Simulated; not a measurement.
ZrS$_{2}$: single-point calculation

ZrS$_{2}$ (slab, 6 atoms in the cell), computed with DFT, revPBE, plane waves, PAW, no spin polarisation.

The structure derives from an entry of the Crystallography Open Database. Figures and captions count atoms from 1; the log counts them from 0 in places.

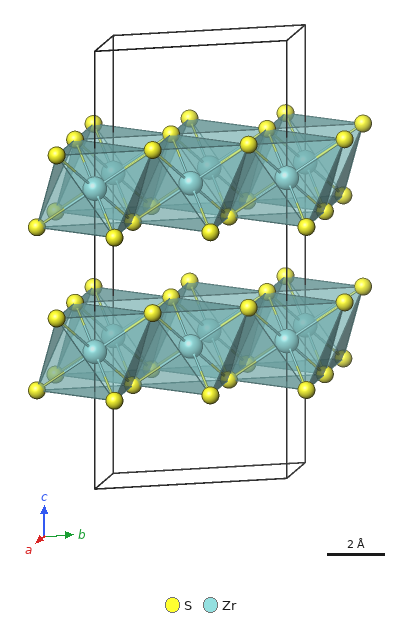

Fig. 1: The structure (polyhedral view of the 1 × 2 repeat of the cell, with the vacuum cut short, seen slightly off an axis; polyhedra are completed across the faces of the cell).

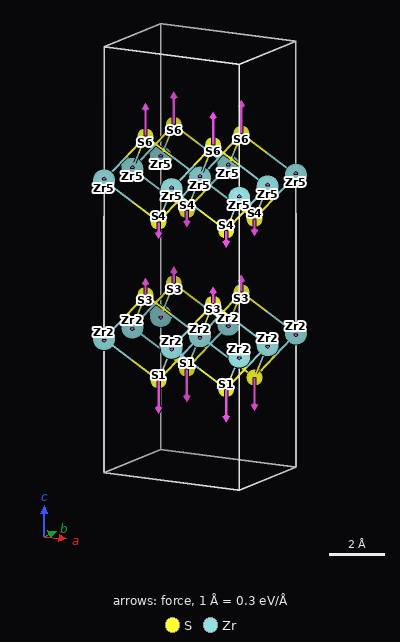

Fig. 2: Forces on the atoms as pink arrows (ball-and-stick view of the 2 × 2 repeat of the cell, with the vacuum cut short, seen slightly off an axis; atoms are numbered from 1 in the order of the input). The largest act on S1, S6 (0.39 eV/Å); S3, S4 (0.21 eV/Å). The geometry is not a stationary point of this energy.

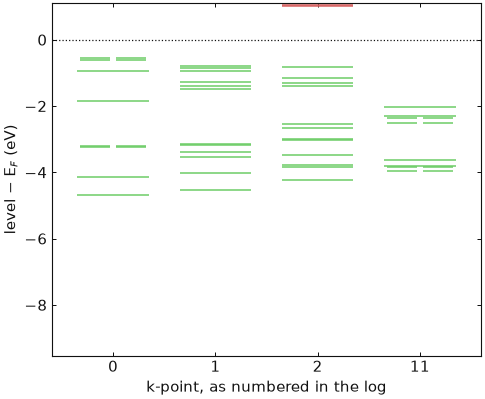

Fig. 3: Kohn–Sham levels near the Fermi level (dotted) at the few k-points that the log prints; levels within 0.02 eV of each other stand side by side. Among these points the highest filled and lowest empty levels are 1.55 eV apart; the gap on the full mesh, 1.07 eV, has an edge at a point that isn't printed.

The input and output of the run follow.

Input:
```yaml
crystal:
  lattice:
    - [3.6273864348, 0.0, 0.0]
    - [-1.8136932174, 3.1414088018, 0.0]
    - [0.0, 0.0, 23.786897046]
  atoms:
    - { symbol: S, position: [0.6666666667, 0.3333333333, 0.3152996368] }
    - { symbol: Zr, position: [0.0, 0.0, 0.3763859797] }
    - { symbol: S, position: [0.3333333333, 0.6666666667, 0.4374723226] }
    - { symbol: S, position: [0.6666666667, 0.3333333333, 0.5625276774] }
    - { symbol: Zr, position: [0.0, 0.0, 0.6236140203] }
    - { symbol: S, position: [0.3333333333, 0.6666666667, 0.6847003632] }
kpoints:
  mp_grid: { grid: [9, 9, 1] }
hamiltonian:
  xc: revpbe
scf:
  occupations: { method: gaussian, width: 0.05 }
  n_extra_bands: 4
output:
  forces: true
  eigenvalues: true
  stress: true
efield:
  axis: 3
  dipole_correction: true
  ramp_width: 0.04
```

Run as:
```bash
dft run input.yaml --threads 1 --pin off --max-ram 2560MiB --backend cpu --events-out ev --progress --plain --runs-dir out
```

What the program printed:
```
scf.n_extra_bands = 4 over 24 filled bands (N_el = 48.0): the run solves 28 bands
Engine: dft, x86_64-unknown-linux-gnu
Pseudopotentials: kind: paw
Pseudopotential: S, paw, valence charge 6, recommended cutoff 420 eV (normal), S.paw
Pseudopotential: Zr, paw, valence charge 12, recommended cutoff 420 eV (normal), Zr.paw
Functional definition: revPBE
  parameter kappa = 1.245
  parameter beta = 0.06672455060314922
  exchange = pbe_x(kappa = kappa, mu = beta*pi^2/3)
  correlation = pbe_c(beta = beta)
Crystal: 6 atoms, lattice volume = 271.054 Å³
Basis set: ecut = 420 eV, 5227 PW (Γ), exchange–correlation on 50×50×320 points (8 copies of the dense FFT grid, shifted against one another)
Bands: 28, of which v1, the nominal top of the filled ones, is band 24 counted from 1 (23 counted from 0)
Symmetry: 6 space group operations
k-points: 12 of 81 (time reversal used)
Non-local potential: S, projectors of the file, l = 0: 2, l = 1: 2, l = 2: 2
Non-local potential: Zr, projectors of the file, l = 0: 3, l = 1: 2, l = 2: 2, l = 3: 2
PAW form: soft (Blöchl's): semilocal exchange-correlation on the pseudo side does not see the compensation charge
PAW frozen core: S, regenerated for the run's functional, and the local potential with it (the file was generated under x = pbe(κ = 0.804, μ = 0.2195149727645171), c = pbe(β = 0.06672455060314922))
PAW frozen core: Zr, regenerated for the run's functional, and the local potential with it (the file was generated under x = pbe(κ = 0.804, μ = 0.2195149727645171), c = pbe(β = 0.06672455060314922))
PAW one-centre angular grid: S, 110 points (default); XC on 64 Gauss nodes
PAW one-centre angular grid: Zr, 590 points (default); XC on 64 Gauss nodes
Initial density: superposition of atomic densities (neutral atoms: chi_scale 0, normalization atom), corrected by the library's trained network
Initial wavefunctions: pseudopotential atomic-orbital guess
Functional: x = revpbe(κ = 1.245, μ = 0.2195149727645171), c = pbe(β = 0.06672455060314922)
SCF iter   1: F=—  HF=-12004.910090 eV  |F-HF|=—  |Δ(HF+E_count)|=         —  Δρ=1.52e-3  dr2=2.99e-2  ethr=1.77e-3  p=0.000 e·Å  D=4.61e-14 V/Å  ΔV_dip=-0.00 eV  dr2_dipole=7.74e-10  V_vac-E_F(+/−)=5.62/5.62 eV  ⟨swp⟩=6.3  Hψ=1577  notcnv=0
efield: sawtooth ramp at fractional position 0.9800 (placed from the atoms, in the widest stretch of the axis that holds none; the zero of the levels goes with the place), width 0.0400; the density the first Hamiltonian is built on has a dipole p = 0.000 e·Å; the dipole correction subtracts the counter field D = 4.61e-14 V/Å, which shifts the + side's vacuum level by -0.00 eV against the − side's; the planar-averaged density in the ramp window peaks in size at 4.1e-5 e/Å³
preconditioner: auto → Resta (q_TF=auto, 2.045 Å⁻¹)  ε∞=4.4  [insulator: Δε(μ)=1.067 eV  Ē_g=6.925 eV  σ=0.050 eV  W_gap=1.00  n_scr=32 (ndim 8)  ℏωp=12.8 eV  f_vac=0.495  D(μ)=0.00/eV (n_scr^D=0)  ε∞_Penn≈4.4  vacuum switching on, ρ_ref=3.5e-3 e/Å³]
SCF iter   2: F=—  HF=-12004.911164 eV  |F-HF|=—  |Δ(HF+E_count)|=   1.07e-3  Δρ=9.27e-4  dr2=3.67e-3  ethr=6.24e-5  p=-0.000 e·Å  D=-4.38e-6 V/Å  ΔV_dip=0.00 eV  dr2_dipole=1.11e-10  V_vac-E_F(+/−)=5.72/5.72 eV  ⟨swp⟩=2.0  Hψ=561  notcnv=0
SCF iter   3: F=—  HF=-12004.911611 eV  |F-HF|=—  |Δ(HF+E_count)|=   4.47e-4  Δρ=4.94e-4  dr2=7.61e-4  ethr=7.65e-6  p=-0.000 e·Å  D=-3.23e-6 V/Å  ΔV_dip=0.00 eV  dr2_dipole=7.93e-12  V_vac-E_F(+/−)=5.71/5.71 eV  ⟨swp⟩=2.0  Hψ=459  notcnv=0
SCF iter   4: F=—  HF=-12004.912392 eV  |F-HF|=—  |Δ(HF+E_count)|=   7.82e-4  Δρ=1.44e-4  dr2=7.31e-5  ethr=1.59e-6  p=-0.000 e·Å  D=-7.26e-7 V/Å  ΔV_dip=0.00 eV  dr2_dipole=8.03e-11  V_vac-E_F(+/−)=5.74/5.74 eV  ⟨swp⟩=2.0  Hψ=499  notcnv=0
SCF iter   5: F=—  HF=-12004.912589 eV  |F-HF|=—  |Δ(HF+E_count)|=   1.96e-4  Δρ=3.59e-5  dr2=9.12e-6  ethr=1.52e-7  p=0.000 e·Å  D=1.98e-6 V/Å  ΔV_dip=-0.00 eV  dr2_dipole=2.04e-10  V_vac-E_F(+/−)=5.75/5.75 eV  ⟨swp⟩=2.2  Hψ=521  notcnv=0
SCF iter   6: F=—  HF=-12004.912593 eV  |F-HF|=—  |Δ(HF+E_count)|=   4.74e-6  Δρ=1.49e-5  dr2=1.23e-6  ethr=1.90e-8  p=-0.000 e·Å  D=-2.60e-6 V/Å  ΔV_dip=0.00 eV  dr2_dipole=8.65e-10  V_vac-E_F(+/−)=5.75/5.75 eV  ⟨swp⟩=2.0  Hψ=512  notcnv=0
SCF iter   7: F=—  HF=-12004.912594 eV  |F-HF|=—  |Δ(HF+E_count)|=   4.93e-7  Δρ=7.47e-6  dr2=4.49e-7  ethr=2.56e-9  p=0.000 e·Å  D=2.99e-6 V/Å  ΔV_dip=-0.00 eV  dr2_dipole=9.12e-10  V_vac-E_F(+/−)=5.75/5.75 eV  ⟨swp⟩=2.0  Hψ=528  notcnv=0
SCF iter   8: F=-12004.912594 eV  HF=-12004.912594 eV  |F-HF|=1.56e-9  |Δ(HF+E_count)|=   2.38e-8  Δρ=2.15e-6  dr2=3.70e-8  ethr=2.08e-10  p=-0.000 e·Å  D=-8.89e-7 V/Å  ΔV_dip=0.00 eV  dr2_dipole=9.77e-11  V_vac-E_F(+/−)=5.75/5.75 eV  ⟨swp⟩=4.2  Hψ=1524  notcnv=0
SCF 1 converged in 8 iterations: F = -12004.912594 eV  dr2 = 3.70e-8
  greatest PAW one-centre occupation: 0.995 electrons in one spin orbital (limit 2), on the Zr atom at site 1 (counted from 0), in its partial waves of l = 0
SCF converged after 8 iterations
Free energy (F): -12004.912594 eV
Harris-Foulkes:  -12004.912594 eV  (|F-HF|=1.56e-9)
Internal energy: -12004.912594 eV  (E = F + TS)
E sigma→0 (E₀):  -12004.912594 eV
Fermi energy:    0.933197 eV
Dipole field:    D = 0.000011 V/Å  (p = 0.000016 e·Å, saw-weighted, corrected)
Work function:   Φ+ = 5.7537 eV   Φ− = 5.7540 eV
Levels:          The Fermi level and band energies are counted from a zero that moves with the ramp; work functions are not
--- Per-component energies (eV) ---
  E_band       = -645.927745
  E_kinetic    = 1096.016690
  E_local      = -23673.134564  (includes V_loc(G=0)·N_el)
  E_nonlocal   = 266.735267
  E_hartree    = 11287.962751
  E_xc         = -715.868367
  E_vxc        = -735.069603  (∫ρ·V_xc dr)
  E_paw        = -8326.216477  (= ΣΔE_a)
  E_vpaw       = -176.392866  (= ΣTr[D̂ρ^β])
  E_aug_tail   = 0.000053  (compensation charges beyond the density's cutoff)
  E_efield     = 0.000000  (sawtooth field / dipole correction)
  E_vefield    = 0.000000  (∫n·V_field dr)
  E_ewald      = 8059.813874
  E_core_change = -0.221820  (= ΣΔE_core)
  E_smearing   = -0.000000  (= −TS)
  E_closure    = -0.000000  (closes the sum)
  Σ components = -12004.912594   (vs F -12004.912594, Δ=0.00e0)
--- Forces (eV/Å), atoms counted from 1 ---
  atom   1  S      0.00000000     0.00000000    -0.39496366
  atom   2  Zr    -0.00000000    -0.00000000    -0.04286001
  atom   3  S     -0.00000000    -0.00000000     0.21450338
  atom   4  S      0.00000000     0.00000000    -0.21452051
  atom   5  Zr     0.00000000     0.00000000     0.04287423
  atom   6  S     -0.00000000    -0.00000000     0.39495721
  max |Σ_I F_I| component: 9.35e-6 eV/Å
--- Stress (GPa, compression-positive) ---
        2.602559      -0.000000       0.000000
       -0.000000       2.602559       0.000000
       -0.000000       0.000000       1.823365
  P = ⅓ Tr σ = 2.3428 GPa (23.428 kbar)
--- Band table (eV; the first three rows and the last of 12) ---
  k-point 0: bands = ["-48.4406", "-48.4405", "-26.5227", "-26.5224", "-26.3532", "-26.3532", "-26.3532", "-26.3532", "-12.2253", "-12.0830", "-11.0584", "-10.8598", "-3.7614", "-3.2059", "-2.3013", "-2.3013", "-2.2809", "-2.2809", "-0.9057", "-0.0193", "0.3269", "0.3269", "0.3973", "0.3973", "2.0819", "2.0819", "2.0996", "2.0996"]
  k-point 1: bands = ["-48.4380", "-48.4380", "-26.5150", "-26.5147", "-26.3886", "-26.3886", "-26.3607", "-26.3607", "-12.0945", "-11.9536", "-11.0695", "-10.8865", "-3.6054", "-3.0772", "-2.5967", "-2.4583", "-2.2305", "-2.2023", "-0.5629", "-0.4562", "-0.3428", "-0.0106", "0.0751", "0.1411", "2.1496", "2.1729", "2.4956", "2.5106"]
  k-point 2: bands = ["-48.4314", "-48.4314", "-26.4967", "-26.4965", "-26.4755", "-26.4754", "-26.3797", "-26.3797", "-11.7551", "-11.6215", "-11.0882", "-10.9457", "-3.3092", "-2.9026", "-2.8532", "-2.5337", "-2.0947", "-2.0472", "-1.7392", "-1.6065", "-0.4713", "-0.3722", "-0.2251", "0.1025", "1.9437", "1.9809", "3.1478", "3.1708"]
  k-point 11: bands = ["-48.4156", "-48.4156", "-26.5553", "-26.5553", "-26.5551", "-26.5551", "-26.4477", "-26.4476", "-10.9601", "-10.9601", "-10.9163", "-10.9163", "-3.0244", "-3.0244", "-2.9053", "-2.9053", "-2.8815", "-2.6860", "-1.5661", "-1.5660", "-1.4361", "-1.4361", "-1.3699", "-1.0929", "2.8503", "2.9012", "3.5103", "3.5103"]
```

Summary:

| quantity | value |
| --- | --- |
| outcome | converged |
| electrons treated | 48 |
| free energy | −12004.9126 eV |
| Fermi energy | 0.933 eV |
| gap on the k-point mesh | 1.07 eV |
| largest force (length of the vector) | 0.395 eV/Å |
| hardware | 1 thread of Intel Xeon (Sapphire Rapids), 32 GiB of memory available, shared host |
| wall time | 7.4 s |
| peak memory | 0.49 GiB |

Notes:

Settings chosen away from the usual ones: hamiltonian.xc set to revpbe (from pbesol); scf.n_extra_bands set to 4; basis.ecutwfc removed.
